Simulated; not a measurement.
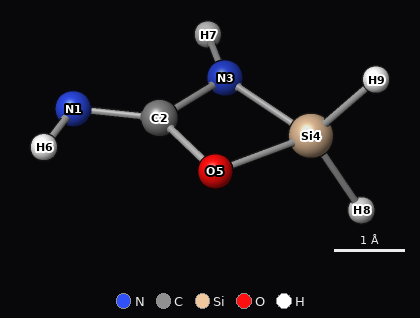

The starting structure (ball-and-stick view, seen at a tilt; atoms are numbered from 1 in the order of the input).

**Molecular dynamics of CH4N2OSi (part 1 of 2)**

The run: molecular dynamics of CH4N2OSi. Method and program: RKS revPBE/6-31G*.

The geometry comes from this level: PBE0-D4/def2-TZVP. Figures and captions count atoms from 1; the log counts them from 0 in places.

**Input**
```yaml
crystal:
  periodic: [false, false, false]
  atoms:
    - {symbol: N, position_ang: [0.104485, 1.712953, -1.228912]}
    - {symbol: C, position_ang: [-0.004877, 0.703283, -0.498500]}
    - {symbol: N, position_ang: [0.976471, -0.168047, -0.045922]}
    - {symbol: Si, position_ang: [-0.232416, -1.065993, 0.786152]}
    - {symbol: O, position_ang: [-1.152162, 0.156323, 0.076192]}
    - {symbol: H, position_ang: [-0.798361, 2.148199, -1.387133]}
    - {symbol: H, position_ang: [1.945348, -0.064374, -0.280028]}
    - {symbol: H, position_ang: [-0.537306, -2.428533, 0.295399]}
    - {symbol: H, position_ang: [-0.212582, -1.040109, 2.265752]}
basis:
  gaussian: {orbitals: "6-31G*"}
hamiltonian: {xc: {name: revPBE}}
md: {timestep: 1 fs, n_steps: 30, ensemble: nvt_nose_hoover, temperature: 1000, initial_velocities: maxwell_boltzmann, seed: 268}
```

Run on 2 threads of Arm Neoverse V1, 23 GiB of memory available, shared host.

Run as:
```bash
dft run in.yaml --threads 2 --pin off --events-out ev --progress --plain --max-ram 4352MiB
```

**What the program printed**
```
Functional definition: revPBE
  name "revPBE"
  cite "Zhang & Yang, Phys. Rev. Lett. 80, 890 (1998) doi:10.1103/PhysRevLett.80.890"
  cite "Perdew, Burke & Ernzerhof, Phys. Rev. Lett. 77, 3865 (1996) doi:10.1103/PhysRevLett.77.3865"
  parameter kappa = 1.245
  parameter beta = 0.06672455060314922
  exchange = pbe_x(kappa = kappa, mu = beta*pi^2/3)
  correlation = pbe_c(beta = beta)
1036 factors; their error is unknown
mean field evaluation 1: about -13992.5247 eV, gradient 7.5e1 eV
mean field evaluation 2: about -13932.8031 eV, gradient 1.6e2 eV
mean field evaluation 4: about -14002.8313 eV, gradient 1.4e1 eV
mean field evaluation 8: about -14003.2463 eV, gradient 2.3e-1 eV
mean field evaluation 16: about -14003.1658 eV, gradient 3.4e-4 eV
mean field -14003.16575569 eV, -514.6068498350 hartree, gradient 2.0e-5 eV, S^2 0.000000; 0 other end points of the search recorded, 0 dependent functions left out
the calculation of the forces begins
reference -14003.16579659 eV, -514.6068513378 hartree; 23, 23 occupied and 64, 64 virtual orbitals, 1036 factors
md step     0: t =     0.00 fs  T =  1000.0 K  F+E_penalty+E_count = -14003.16575569 eV  E_kin = 0.904820 eV  conserved = -14002.26093570 eV  (29 SCF iters)
these checks for a lower state are left out or cut short: starts, cluster_reference, orbital_swaps, neighbouring_geometries, increment
1036 factors; their error is unknown
mean field -14003.10926171 eV, -514.6047737195 hartree, gradient 8.2e-6 eV, S^2 0.000000; 0 other end points of the search recorded, 0 dependent functions left out
the calculation of the forces begins
reference -14003.10930276 eV, -514.6047752279 hartree; 23, 23 occupied and 64, 64 virtual orbitals, 1036 factors
md step     1: t =     1.00 fs  T =   941.2 K  F+E_penalty+E_count = -14003.10926171 eV  E_kin = 0.851650 eV  conserved = -14002.25761256 eV  (32 SCF iters)
[... from here on the SCF iterations and repeated set-up lines of each step are left out, up to the last step ...]
md step     2: t =     2.00 fs  T =   833.2 K  F+E_penalty+E_count = -14003.00683048 eV  E_kin = 0.753904 eV  conserved = -14002.25293872 eV  (32 SCF iters)
md step     3: t =     3.00 fs  T =   744.8 K  F+E_penalty+E_count = -14002.92605187 eV  E_kin = 0.673909 eV  conserved = -14002.25218872 eV  (32 SCF iters)
md step     4: t =     4.00 fs  T =   691.5 K  F+E_penalty+E_count = -14002.88028438 eV  E_kin = 0.625668 eV  conserved = -14002.25472564 eV  (32 SCF iters)
md step     5: t =     5.00 fs  T =   636.7 K  F+E_penalty+E_count = -14002.83313131 eV  E_kin = 0.576130 eV  conserved = -14002.25720568 eV  (33 SCF iters)
md step     6: t =     6.00 fs  T =   543.4 K  F+E_penalty+E_count = -14002.74802266 eV  E_kin = 0.491673 eV  conserved = -14002.25667741 eV  (33 SCF iters)
md step     7: t =     7.00 fs  T =   421.0 K  F+E_penalty+E_count = -14002.63353228 eV  E_kin = 0.380905 eV  conserved = -14002.25309556 eV  (33 SCF iters)
md step     8: t =     8.00 fs  T =   319.7 K  F+E_penalty+E_count = -14002.54021166 eV  E_kin = 0.289313 eV  conserved = -14002.25151276 eV  (33 SCF iters)
md step     9: t =     9.00 fs  T =   263.7 K  F+E_penalty+E_count = -14002.49106843 eV  E_kin = 0.238600 eV  conserved = -14002.25323390 eV  (33 SCF iters)
md step    10: t =    10.00 fs  T =   235.6 K  F+E_penalty+E_count = -14002.46518519 eV  E_kin = 0.213148 eV  conserved = -14002.25296617 eV  (34 SCF iters)
md step    11: t =    11.00 fs  T =   238.5 K  F+E_penalty+E_count = -14002.46558522 eV  E_kin = 0.215802 eV  conserved = -14002.25089939 eV  (33 SCF iters)
md step    12: t =    12.00 fs  T =   297.6 K  F+E_penalty+E_count = -14002.51934942 eV  E_kin = 0.269303 eV  conserved = -14002.25141328 eV  (33 SCF iters)
md step    13: t =    13.00 fs  T =   403.7 K  F+E_penalty+E_count = -14002.61834949 eV  E_kin = 0.365294 eV  conserved = -14002.25479488 eV  (33 SCF iters)
md step    14: t =    14.00 fs  T =   504.5 K  F+E_penalty+E_count = -14002.71231824 eV  E_kin = 0.456457 eV  conserved = -14002.25813165 eV  (33 SCF iters)
md step    15: t =    15.00 fs  T =   548.5 K  F+E_penalty+E_count = -14002.75191865 eV  E_kin = 0.496286 eV  conserved = -14002.25856663 eV  (33 SCF iters)
md step    16: t =    16.00 fs  T =   533.7 K  F+E_penalty+E_count = -14002.73400379 eV  E_kin = 0.482929 eV  conserved = -14002.25473634 eV  (33 SCF iters)
md step    17: t =    17.00 fs  T =   518.5 K  F+E_penalty+E_count = -14002.71575709 eV  E_kin = 0.469130 eV  conserved = -14002.25104087 eV  (51 SCF iters)
md step    18: t =    18.00 fs  T =   553.8 K  F+E_penalty+E_count = -14002.74872780 eV  E_kin = 0.501134 eV  conserved = -14002.25282300 eV  (33 SCF iters)
md step    19: t =    19.00 fs  T =   617.5 K  F+E_penalty+E_count = -14002.80888011 eV  E_kin = 0.558719 eV  conserved = -14002.25632932 eV  (33 SCF iters)
md step    20: t =    20.00 fs  T =   659.7 K  F+E_penalty+E_count = -14002.84613570 eV  E_kin = 0.596906 eV  conserved = -14002.25646815 eV  (32 SCF iters)
md step    21: t =    21.00 fs  T =   672.7 K  F+E_penalty+E_count = -14002.85523077 eV  E_kin = 0.608711 eV  conserved = -14002.25491753 eV  (33 SCF iters)
md step    22: t =    22.00 fs  T =   673.9 K  F+E_penalty+E_count = -14002.85530927 eV  E_kin = 0.609724 eV  conserved = -14002.25519764 eV  (32 SCF iters)
md step    23: t =    23.00 fs  T =   659.6 K  F+E_penalty+E_count = -14002.84225092 eV  E_kin = 0.596807 eV  conserved = -14002.25630059 eV  (32 SCF iters)
md step    24: t =    24.00 fs  T =   615.9 K  F+E_penalty+E_count = -14002.80079032 eV  E_kin = 0.557240 eV  conserved = -14002.25563900 eV  (32 SCF iters)
md step    25: t =    25.00 fs  T =   557.3 K  F+E_penalty+E_count = -14002.74341844 eV  E_kin = 0.504256 eV  conserved = -14002.25242825 eV  (32 SCF iters)
md step    26: t =    26.00 fs  T =   534.3 K  F+E_penalty+E_count = -14002.71924204 eV  E_kin = 0.483407 eV  conserved = -14002.25024217 eV  (32 SCF iters)
md step    27: t =    27.00 fs  T =   575.0 K  F+E_penalty+E_count = -14002.75808603 eV  E_kin = 0.520260 eV  conserved = -14002.25344216 eV  (32 SCF iters)
md step    28: t =    28.00 fs  T =   633.5 K  F+E_penalty+E_count = -14002.81392725 eV  E_kin = 0.573232 eV  conserved = -14002.25767883 eV  (32 SCF iters)
md step    29: t =    29.00 fs  T =   646.4 K  F+E_penalty+E_count = -14002.82421251 eV  E_kin = 0.584856 eV  conserved = -14002.25783419 eV  (32 SCF iters)
these checks for a lower state are left out or cut short: starts, cluster_reference, orbital_swaps, neighbouring_geometries, increment
1036 factors; their error is unknown
mean field -14002.78432714 eV, -514.5928325945 hartree, gradient 9.8e-6 eV, S^2 0.000000; 0 other end points of the search recorded, 0 dependent functions left out
the calculation of the forces begins
reference -14002.78436822 eV, -514.5928341039 hartree; 23, 23 occupied and 64, 64 virtual orbitals, 1036 factors
1036 factors; their error is unknown
mean field evaluation 256: about -14002.7843 eV, gradient 2.7e-5 eV
mean field -14002.78432714 eV, -514.5928325944 hartree, gradient 2.7e-5 eV, S^2 0.000000; 1 other end points of the search recorded, 0 dependent functions left out
the calculation of the forces begins
reference -14002.78436822 eV, -514.5928341039 hartree; 23, 23 occupied and 64, 64 virtual orbitals, 1036 factors
md step    30: t =    30.00 fs  T =   606.5 K  F+E_penalty+E_count = -14002.78432714 eV  E_kin = 0.548782 eV  conserved = -14002.25552987 eV  (31 SCF iters)
```

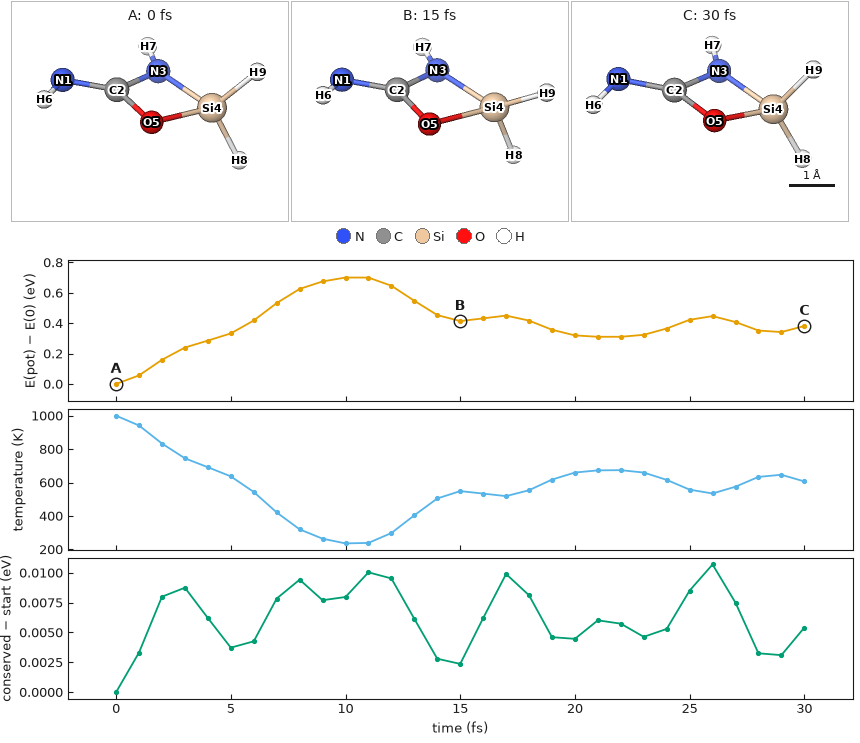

Frames of the molecular dynamics (ball-and-stick, seen at a tilt) above the curves, on which the letters mark them. The trajectory kept here has 31 frames over 30 fs. The temperature starts at 1000 K, ranges from 236 to 1000 K and averages 600 K over the second half. The potential energy ends 0.381 eV above its first value. The conserved quantity stays within 0.011 eV. After an unweighted best fit of the last frame on the first, the root-mean-square displacement is 0.13 Å, and H6 has moved furthest (0.23 Å).

```
Total energy: -14002.78436822 eV, -514.5928341039 hartree
Atom 0 at     0.142382     1.776699    -1.300232 Å, force     0.901871    -2.154830     1.200584 eV/Å
Atom 1 at    -0.023313     0.746583    -0.535294 Å, force     0.289058     0.142174     0.351566 eV/Å
Atom 2 at     0.929074    -0.145557     0.005488 Å, force     3.592337     0.922259    -1.350367 eV/Å
Atom 3 at    -0.230348    -1.118705     0.776431 Å, force    -0.141964    -0.434494     0.919843 eV/Å
Atom 4 at    -1.152475     0.144711     0.157613 Å, force    -1.980908     1.245859    -1.552739 eV/Å
Atom 5 at    -0.675298     2.135921    -1.748821 Å, force    -1.191101     0.459915    -0.027314 eV/Å
Atom 6 at     1.959723    -0.111613    -0.189348 Å, force    -1.253708     0.113418    -0.026302 eV/Å
Atom 7 at    -0.375508    -2.542451     0.276591 Å, force    -0.109990     0.272832     0.166817 eV/Å
Atom 8 at    -0.212775    -0.927986     2.249199 Å, force    -0.105597    -0.567133     0.317910 eV/Å
Dipole moment:     0.125637    -0.523410     0.158506 e Å
```

**Trajectory as extended XYZ (Å, eV, eV/Å), 31 frames, from step=0 to step=30**
```
9
Properties=species:S:1:pos:R:3:forces:R:3 step=0 time_fs=0.0 energy=-14003.16576 temperature=1000.0
N     0.1045    1.7130   -1.2289    0.6630   1.0961  -0.8814
C    -0.0049    0.7033   -0.4985    0.0311  -0.2682   0.1806
N     0.9765   -0.1680   -0.0459    0.7778  -0.2060   0.0190
Si   -0.2324   -1.0660    0.7862    0.0614  -0.8572   0.5928
O    -1.1522    0.1563    0.0762   -1.5956   0.3100   0.0466
H    -0.7984    2.1482   -1.3871   -0.4595   0.2524  -0.1022
H     1.9453   -0.0644   -0.2800    0.5729   0.0426  -0.1247
H    -0.5373   -2.4285    0.2954   -0.0603  -0.3333  -0.0758
H    -0.2126   -1.0401    2.2658    0.0091  -0.0364   0.3450
9
Properties=species:S:1:pos:R:3:forces:R:3 step=1 time_fs=1.0 energy=-14003.10926 temperature=941.2
N     0.1070    1.7071   -1.2304    1.0353   1.0133  -0.8105
C    -0.0048    0.7026   -0.4948   -0.0829  -0.3234   0.1553
N     0.9744   -0.1678   -0.0485    1.8413   0.0021  -0.2142
Si   -0.2290   -1.0661    0.7900   -0.1059  -0.5105  -0.1460
O    -1.1581    0.1637    0.0717   -1.3309   0.0518   0.2974
H    -0.7922    2.1369   -1.3491   -0.9107   0.5478  -0.2809
H     1.9533   -0.0281   -0.3212   -0.3796  -0.2210   0.2474
H    -0.5099   -2.4138    0.3066   -0.1457  -0.7010  -0.3215
H    -0.2620   -1.1082    2.2342    0.0791   0.1409   1.0730
9
Properties=species:S:1:pos:R:3:forces:R:3 step=2 time_fs=2.0 energy=-14003.00683 temperature=833.2
N     0.1102    1.7019   -1.2325    0.9388   1.1042  -0.7791
C    -0.0048    0.7017   -0.4909   -0.2022  -0.3133   0.0863
N     0.9736   -0.1675   -0.0512    2.5482   0.1974  -0.4042
Si   -0.2257   -1.0663    0.7938   -0.2509  -0.2318  -0.6872
O    -1.1648    0.1711    0.0674   -1.0355  -0.1960   0.5327
H    -0.7948    2.1309   -1.3137   -0.8838   0.5953  -0.3668
H     1.9577    0.0060   -0.3600   -1.0336  -0.4789   0.5839
H    -0.4838   -2.4057    0.3148   -0.1912  -0.9523  -0.5300
H    -0.3107   -1.1749    2.2128    0.1102   0.2753   1.5644
9
Properties=species:S:1:pos:R:3:forces:R:3 step=3 time_fs=3.0 energy=-14002.92605 temperature=744.8
N     0.1141    1.6975   -1.2351    0.3885   1.3536  -0.7318
C    -0.0049    0.7005   -0.4870   -0.3265  -0.2340  -0.0261
N     0.9746   -0.1671   -0.0542    2.7106   0.3143  -0.4601
Si   -0.2224   -1.0667    0.7973   -0.4075  -0.1438  -0.8736
O    -1.1722    0.1783    0.0634   -0.7165  -0.4282   0.7448
H    -0.8058    2.1305   -1.2819   -0.3883   0.3988  -0.4101
H     1.9522    0.0355   -0.3933   -1.2134  -0.6652   0.7916
H    -0.4596   -2.4067    0.3179   -0.1864  -0.9977  -0.6548
H    -0.3584   -1.2390    2.2065    0.1396   0.4022   1.6202
9
Properties=species:S:1:pos:R:3:forces:R:3 step=4 time_fs=4.0 energy=-14002.88028 temperature=691.5
N     0.1183    1.6940   -1.2381   -0.3191   1.6044  -0.6098
C    -0.0053    0.6991   -0.4831   -0.4424  -0.0857  -0.1827
N     0.9774   -0.1664   -0.0575    2.3108   0.3145  -0.3375
Si   -0.2193   -1.0671    0.8005   -0.6019  -0.3102  -0.7314
O    -1.1800    0.1853    0.0599   -0.3826  -0.6406   0.9284
H    -0.8206    2.1340   -1.2539    0.2728   0.1084  -0.4647
H     1.9350    0.0587   -0.4189   -0.9057  -0.7382   0.8216
H    -0.4372   -2.4173    0.3147   -0.1390  -0.8117  -0.6711
H    -0.4047   -1.2992    2.2156    0.2071   0.5589   1.2472
9
Properties=species:S:1:pos:R:3:forces:R:3 step=5 time_fs=5.0 energy=-14002.83313 temperature=636.7
N     0.1222    1.6916   -1.2417   -0.8956   1.7128  -0.4040
C    -0.0061    0.6976   -0.4794   -0.5263   0.1203  -0.3799
N     0.9819   -0.1656   -0.0610    1.3927   0.1797  -0.0171
Si   -0.2163   -1.0676    0.8035   -0.8195  -0.6775  -0.4419
O    -1.1880    0.1919    0.0569   -0.0441  -0.8304   1.0812
H    -0.8327    2.1385   -1.2304    0.7987  -0.1257  -0.5414
H     1.9092    0.0748   -0.4367   -0.1533  -0.6723   0.6495
H    -0.4161   -2.4357    0.3051   -0.0718  -0.4509  -0.5879
H    -0.4490   -1.3541    2.2367    0.3192   0.7440   0.6415
9
Properties=species:S:1:pos:R:3:forces:R:3 step=6 time_fs=6.0 energy=-14002.74802 temperature=543.4
N     0.1255    1.6904   -1.2455   -1.2034   1.6249  -0.1433
C    -0.0073    0.6963   -0.4759   -0.5539   0.3606  -0.6065
N     0.9872   -0.1646   -0.0646    0.1311  -0.0670   0.4611
Si   -0.2137   -1.0683    0.8064   -1.0208  -1.1174  -0.1842
O    -1.1960    0.1981    0.0546    0.2872  -0.9958   1.2032
H    -0.8372    2.1419   -1.2121    1.0425  -0.2283  -0.6238
H     1.8819    0.0844   -0.4483    0.8759  -0.4817   0.3094
H    -0.3956   -2.4584    0.2899   -0.0098  -0.0187  -0.4389
H    -0.4903   -1.4019    2.2639    0.4512   0.9234   0.0230
9
Properties=species:S:1:pos:R:3:forces:R:3 step=7 time_fs=7.0 energy=-14002.63353 temperature=421.0
N     0.1280    1.6904   -1.2493   -1.2071   1.3500   0.1306
C    -0.0089    0.6952   -0.4730   -0.5111   0.6059  -0.8438
N     0.9927   -0.1637   -0.0678   -1.0242  -0.3084   0.9204
Si   -0.2114   -1.0694    0.8092   -1.1765  -1.5108  -0.0410
O    -1.2039    0.2036    0.0530    0.5998  -1.1356   1.2947
H    -0.8317    2.1430   -1.1998    0.9676  -0.1787  -0.6916
H     1.8630    0.0895   -0.4569    1.7473  -0.2738  -0.0276
H    -0.3753   -2.4812    0.2705    0.0305   0.3869  -0.2628
H    -0.5273   -1.4408    2.2914    0.5737   1.0645  -0.4789
9
Properties=species:S:1:pos:R:3:forces:R:3 step=8 time_fs=8.0 energy=-14002.54021 temperature=319.7
N     0.1297    1.6912   -1.2531   -0.9121   0.9238   0.3777
C    -0.0110    0.6946   -0.4707   -0.4009   0.8270  -1.0676
N     0.9975   -0.1630   -0.0704   -1.4956  -0.3681   1.0941
Si   -0.2095   -1.0711    0.8119   -1.2792  -1.7897  -0.0147
O    -1.2114    0.2084    0.0522    0.8850  -1.2487   1.3562
H    -0.8169    2.1424   -1.1941    0.5869   0.0170  -0.7296
H     1.8609    0.0919   -0.4658    1.9034  -0.2182  -0.0996
H    -0.3547   -2.5004    0.2485    0.0435   0.7042  -0.0897
H    -0.5587   -1.4696    2.3143    0.6691   1.1526  -0.8268
9
Properties=species:S:1:pos:R:3:forces:R:3 step=9 time_fs=9.0 energy=-14002.49107 temperature=263.7
N     0.1307    1.6927   -1.2567   -0.3782   0.4078   0.5687
C    -0.0133    0.6947   -0.4693   -0.2456   0.9991  -1.2522
N     1.0012   -0.1625   -0.0722   -1.1503  -0.1997   0.9049
Si   -0.2081   -1.0733    0.8147   -1.3311  -1.9261  -0.0815
O    -1.2184    0.2125    0.0522    1.1397  -1.3358   1.3887
H    -0.7966    2.1420   -1.1953   -0.0249   0.3209  -0.7318
H     1.8769    0.0923   -0.4756    1.2275  -0.3604   0.1710
H    -0.3336   -2.5128    0.2257    0.0311   0.9067   0.0617
H    -0.5838   -1.4873    2.3292    0.7318   1.1875  -1.0295
```

Cost: the run behind this (9 atoms in its input) took 50 s on 2 threads of Arm Neoverse V1. The machine was shared, and the program was a development build.
